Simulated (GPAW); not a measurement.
# How GaAs absorbs and reflects light

Wanted: where GaAs starts to absorb, how strongly, and its refractive index.

Method: DFT, PBE, plane-wave PAW (GPAW data sets), scalar-relativistic, RPA, optical limit, in GPAW 26.7.0.

## (1) Starting point

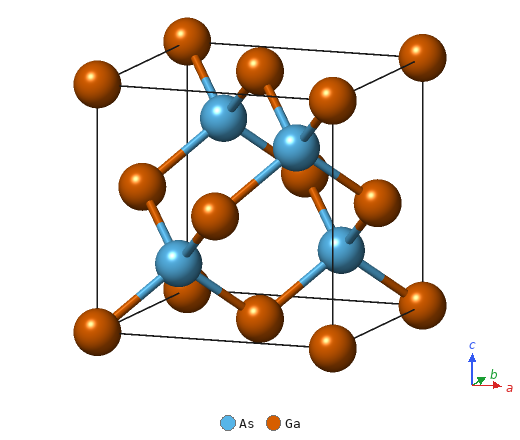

Start, viewed slightly off an axis; arsenic blue, gallium orange. This picture shows the conventional cell, with its axes. Bonds to atoms that aren't drawn are left out. Some periodic images of atoms are drawn too.

As a file:

```
As Ga
1.0
     0.00000    2.82685    2.82685
     2.82685    0.00000    2.82685
     2.82685    2.82685    0.00000
As Ga
1 1
Cartesian
  4.2403 4.2403 4.2403
  0.0000 0.0000 0.0000
```

## (2) Bands for the response

The response needs many more empty bands than the density does.

This step: DFT, PBE, plane-wave PAW (GPAW data sets), scalar-relativistic, bands at fixed density (GPAW 26.7.0).

Contents of nscf.py:

```python
from ase.dft.bandgap import bandgap
from gpaw import GPAW, FermiDirac

calc = GPAW('gs.gpw').fixed_density(kpts={'size': (13, 13, 13), 'gamma': True}, nbands=37, convergence={'bands': 31},
                                    occupations=FermiDirac(0.001), txt='nscf.txt')
print('gap (eV)', bandgap(calc, output=None)[0])
print('direct gap (eV)', bandgap(calc, direct=True, output=None)[0])
print('top band over the Fermi level (eV)', min(calc.get_eigenvalues(kpt=k)[30] for k in range(len(calc.get_ibz_k_points()))) - calc.get_fermi_level())
calc.write('full.gpw', mode='all')
```

On the command line:

```
> OMP_NUM_THREADS=1 python nscf.py
```

Numbers of over 12 decimals in the logs are rounded to 6 here.

Output:

```text
Diagonalizing LCAO Hamiltonian
Converting LCAO to pw mode
convergence criteria:
- Maximum integral of absolute [eigenst]ate change: 4e-08 eV^2 / valence electron
maximum number of iterations: 150

SCF iterations
|iter     |      energy | eigst |  dens |
|iter:   1||             | +3.77 |       |
|iter:   2||             | +2.10 |       |
|iter:   3||             | +0.38 |       |
|iter:   4||             | -0.76 |       |
|iter:   5||             | -2.13 |       |
|iter:   6||             | -3.31 |       |
|iter:   7||             | -4.53 |       |
|iter:   8||             | -5.56 |       |
|iter:   9||             | -6.34 |       |
|iter:  10||             | -7.01 |       |
|iter:  11||             | -7.48c|       |
SCF steps: 11
  __  _  _
 | _ |_)|_||  |
 |__||  | ||/\| - 26.7.0

Versions:
  Python: 3.12.14
  ASE:    3.29.0
  Numpy:  2.5.5
  Scipy:  1.18.1
  Libxc:  7.0.0

Input parameters:
  mode=PW(ecut=550.0),
  convergence={'bands': 31},
  gpts=array([24, 24, 24]),
  kpts=MonkhorstPack(size=(13, 13, 13), gamma=True),
  maxiter=150,
  nbands=37,
  occupations=Occupations(name='fermi-dirac', width=0.001, fixmagmom=False),
  parallel={},
  xc=XC(name='PBE')

--- standard output ---
gap (eV) 0.585887
direct gap (eV) 0.585887
top band over the Fermi level (eV) 31.361639
```

Wall time 76 s (1 thread of Arm Neoverse V2, shared host); peak memory 0.23 GiB.

This step gave:

```
gap on the k-mesh      : 0.5859 eV
direct gap on the mesh : 0.5859 eV
```

## (3) Dielectric function, RPA

Local fields let the induced charge screen the field inside the cell, which as a rule lowers ε, most along directions where the density is uneven.

This step: DFT, PBE, plane-wave PAW (GPAW data sets), scalar-relativistic, RPA, optical limit (GPAW 26.7.0).

Contents of df.py:

```python
from gpaw.response.df import DielectricFunction

df = DielectricFunction('full.gpw', frequencies={'type': 'nonlinear', 'domega0': 0.03, 'omega2': 8},
                        ecut=70,
                        eta=0.12,
                        nbands=31,
                        txt='df.txt')
for direction in ['x']:
    df.get_dielectric_function(xc='RPA', direction=direction, filename=f'df_{direction}.csv')
```

On the command line:

```
> OMP_NUM_THREADS=1 python df.py
```

Output:

```text
Using integrator: PointIntegrator
NonLinearFrequencyDescriptor(from 0.000 to 47.973 eV, 460 points)
Nonperiodic BCs:  [False False False]
Using integrator: PointIntegrator
NonLinearFrequencyDescriptor(from 0.000 to 47.973 eV, 460 points)
Nonperiodic BCs:  [False False False]

Calculating chi0 body with:
    Ground state adapter containing:
    Number of spins: 1
    Number of kpoints: 2197
    Number of irreducible kpoints: 84
    Number of completely occupied states: 4
    Number of partially occupied states: 4

    Linear response parametrization:
    q_c: [0.0, 0.0, 0.0]
    Number of frequency points: 460
    Planewave cutoff: 70.0
    Number of bands: 31
    Number of planewaves: 59
    Broadening (eta): 0.12

Integrating chi0 body.

Symmetries of q_c:
    Direct symmetries (Uq -> q): 24
    Indirect symmetries (TUq -> q): 24
In total 48 allowed symmetries.

84 groups of equivalent kpoints. 96.176604% reduction.

Integral kind: spectral function

Calculating chi0 optical extensions with:
    Ground state adapter containing:
    Number of spins: 1
    Number of kpoints: 2197
    Number of irreducible kpoints: 84
    Number of completely occupied states: 4
    Number of partially occupied states: 4

    Linear response parametrization:
    Number of frequency points: 460
    Planewave cutoff: 70.0
    Number of bands: 31
    Number of planewaves: 59
    Broadening (eta): 0.12
Integrating chi0 head and wings.

Symmetries of q_c:
    Direct symmetries (Uq -> q): 24
    Indirect symmetries (TUq -> q): 24
In total 48 allowed symmetries.

84 groups of equivalent kpoints. 96.176604% reduction.

Integral kind: spectral function wings
```

It took 8 s on 1 thread; peak memory 0.27 GiB.

Read-outs, printed or worked out from the files:

* electronic dielectric constant ε∞, mean over x, y and z (by symmetry where fewer were run): 14.26

Some rows of df_x.csv (energy; Re and Im without local fields; Re and Im with them):

```text
0.000000, 15.639730, 0.000000, 14.256130, 0.000000
0.429336, 17.101154, 2.255647, 15.682170, 2.219972
0.878195, 13.060414, 1.261042, 11.572670, 1.215830
1.347938, 17.017602, 3.125726, 15.274046, 2.924405
1.840057, 19.575585, 4.608849, 17.367586, 4.116628
2.356191, 12.952897, 10.222354, 11.166651, 9.285009
2.898142, 12.106411, 11.794910, 10.327814, 10.318736
3.467895, 12.930585, 12.807375, 10.554248, 10.705794
4.067647, 8.046338, 22.114662, 8.103085, 17.139616
4.699832, -3.943376, 18.217077, -1.316676, 16.451076
5.367152, -5.713854, 8.239462, -5.137263, 7.803295
6.072622, -3.201855, 7.363708, -2.183815, 6.052870
6.819608, -5.528637, 3.839246, -4.909074, 4.231556
7.611886, -3.528496, 2.907824, -2.999373, 2.923972
8.453705, -2.652511, 2.410810, -2.093454, 2.336449
9.349861, -2.193981, 1.573630, -1.773628, 1.672432
10.305790, -1.694311, 1.103115, -1.431929, 1.247001
11.327680, -1.261136, 0.783282, -1.063250, 0.928232
12.422601, -0.829459, 0.503526, -0.733838, 0.565089
13.598673, -0.491531, 0.431719, -0.346915, 0.437979
```

The Im ε, E ∥ x has structure finer than the step of the table below, so its rows give means over 0.5 eV, whole bins alone (the curve runs from 0 to 14.0 eV). Peaks (eV: height): 0.59: 5.87, 2.17: 12.5, 4.24: 19.8, 6.39: 8.33.

Sum at mesh points, not converged in k; values under the direct gap are tails of Lorentzian lines. The Im ε, E ∥ x by photon energy; means over each step:

```
photon energy (eV)  Im ε, E ∥ x
               0.5         3.11
               1.0         1.27
               1.5         3.19
               2.0         8.15
               2.5         9.80
               3.0         10.1
               3.5         11.1
               4.0         16.0
               4.5         17.1
               5.0         12.9
               5.5         7.78
               6.0         6.60
               6.5         6.95
               7.0         3.55
               7.5         3.06
               8.0         2.48
               8.5         2.25
               9.0         2.08
               9.5         1.58
              10.0         1.53
              10.5         1.21
              11.0         1.05
              11.5        0.920
              12.0        0.710
              12.5        0.567
              13.0        0.538
              13.5        0.460
```

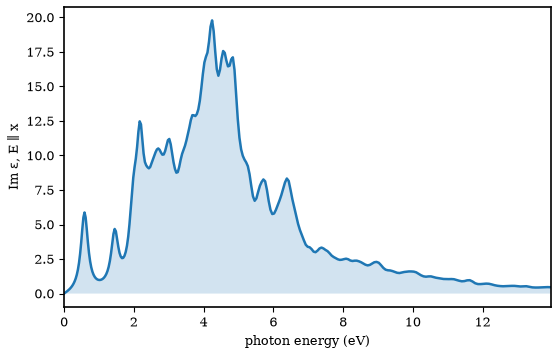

Im ε, E ∥ x, plotted against photon energy.

The reflectivity at normal incidence, E ∥ x has structure finer than the step of the table below, so its rows give means over 1 eV, whole bins alone (the curve runs from 0 to 14.0 eV). Peaks (eV: height): 5.0: 59.8, 5.9: 53.3, 6.9: 62.0, 9.2: 51.8, 10.2: 50.2, 11.8: 53.0, 12.4: 51.3.

Sum at mesh points, not converged in k. The reflectivity at normal incidence, E ∥ x by photon energy; means over each step:

```
photon energy (eV)  reflectivity at normal incidence, E ∥ x (%)
                 1                                         32.6
                 2                                         37.8
                 3                                         37.3
                 4                                         44.8
                 5                                         54.8
                 6                                         48.0
                 7                                         57.5
                 8                                         50.7
                 9                                         48.4
                10                                         47.2
                11                                         47.5
                12                                         49.3
                13                                         44.8
```

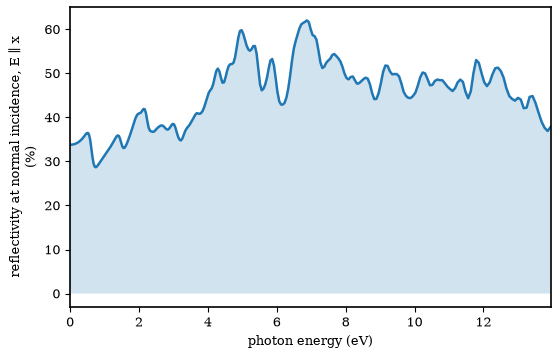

Reflectivity at normal incidence, E ∥ x, plotted against photon energy.

The Im ε, E ∥ x has structure finer than the step of the table below, so its rows give means over 0.5 eV, whole bins alone (the curve runs from 0 to 14.0 eV). Peaks (eV: height): without local fields 0.59: 5.93, 2.17: 13.7, 4.20: 24.4; with local fields 0.59: 5.87, 2.17: 12.5, 4.24: 19.8, 6.39: 8.33.

Sum at mesh points, not converged in k; values under the direct gap are tails of Lorentzian lines. Im ε, E ∥ x against photon energy; means over each step:

```
photon energy (eV)  without local fields  with local fields
               0.5                  3.15               3.11
               1.0                  1.34               1.27
               1.5                  3.42               3.19
               2.0                  9.02               8.15
               2.5                  10.9               9.80
               3.0                  11.5               10.1
               3.5                  13.4               11.1
               4.0                  20.6               16.0
               4.5                  19.9               17.1
               5.0                  13.3               12.9
               5.5                  8.78               7.78
               6.0                  7.65               6.60
               6.5                  6.76               6.95
               7.0                  3.41               3.55
               7.5                  3.14               3.06
               8.0                  2.63               2.48
               8.5                  2.34               2.25
               9.0                  2.02               2.08
               9.5                  1.52               1.58
              10.0                  1.40               1.53
              10.5                  1.10               1.21
              11.0                 0.924               1.05
              11.5                 0.773              0.920
              12.0                 0.603              0.710
              12.5                 0.516              0.567
              13.0                 0.503              0.538
              13.5                 0.440              0.460
```

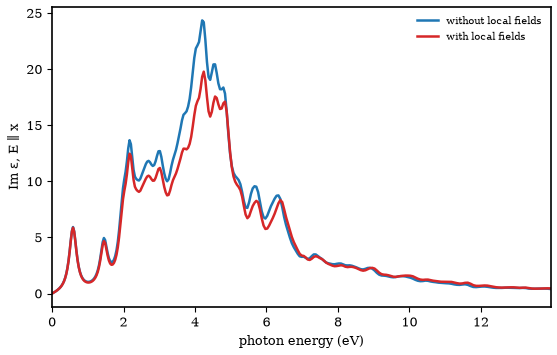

Im ε, E ∥ x against photon energy.

Sum at mesh points, not converged in k; values under the direct gap are tails of Lorentzian lines. Table of loss function −Im 1/ε at q → 0, E ∥ x by energy loss; read off at these points:

```
energy loss (eV)  loss function −Im 1/ε at q → 0, E ∥ x
               0                                      0
               1                                0.00630
               2                                 0.0230
               3                                 0.0526
               4                                 0.0461
               5                                 0.0633
               6                                  0.139
               7                                  0.124
               8                                  0.220
               9                                  0.254
              10                                  0.343
              11                                  0.455
              12                                  0.604
              13                                  0.958
```

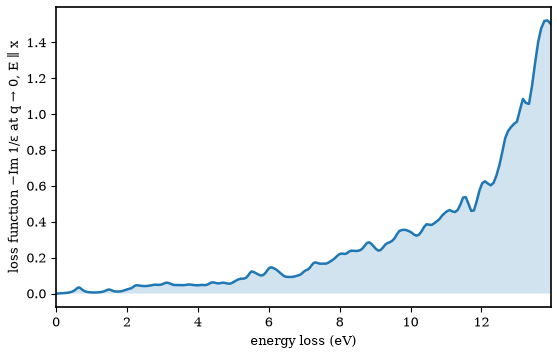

Loss function −Im 1/ε at q → 0, E ∥ x, plotted against energy loss.

At chosen wavelengths:

```
wavelength (nm)     n      k  R (%)     1/α
           1550  3.32  0.258   29.1  478 nm
           1064  3.71  0.164   33.2  516 nm
            633  4.33  0.883   40.7   57 nm
            450  3.52  1.469   37.7   24 nm
            405  3.31  1.623   37.6   20 nm
            365  3.54  1.440   37.6   20 nm
            308  3.73  2.243   45.6   11 nm
```

Below the direct gap, k and the depth come from the tails of the Lorentzian lines, not from transitions.

Rows near the edge hang on the gap, which this functional as a rule makes too small, and phonon-assisted absorption is left out.

## (4) What came out

- electronic dielectric constant ε∞, mean over x, y and z (by symmetry where fewer were run) (RPA): 14.3

**Reading.** At this level (PBE, RPA) GaAs has ε∞ = 14.3 and n = 3.32 at 1550 nm. On the mesh the gap is 0.59 eV and the least direct gap 0.59 eV. Local fields change the static value along x from 15.64 to 14.26 (-9 %). Excitons and phonon-assisted transitions are missing; PBE gaps are as a rule too small, which pulls the onset down and ε∞ up. The sum runs over mesh points 0.15 Å⁻¹ apart with no interpolation, so peaks are partly noise of the mesh; over so small a direct gap single mesh points weigh heavily, so ε∞, n and their changes from run to run can be far off.

[Machine, clock and banner lines and Python warnings are left out of the logs.]

[Logs are printed without paths, hosts, clocks, repeated set-up lines and the standing remarks that a program may print on its own settings, such as how far it seeks lower states.]

[Hosts, paths, dates, database ids (printed as entryN), source tags and the programs' standing remarks are cut or masked in the printed files.]
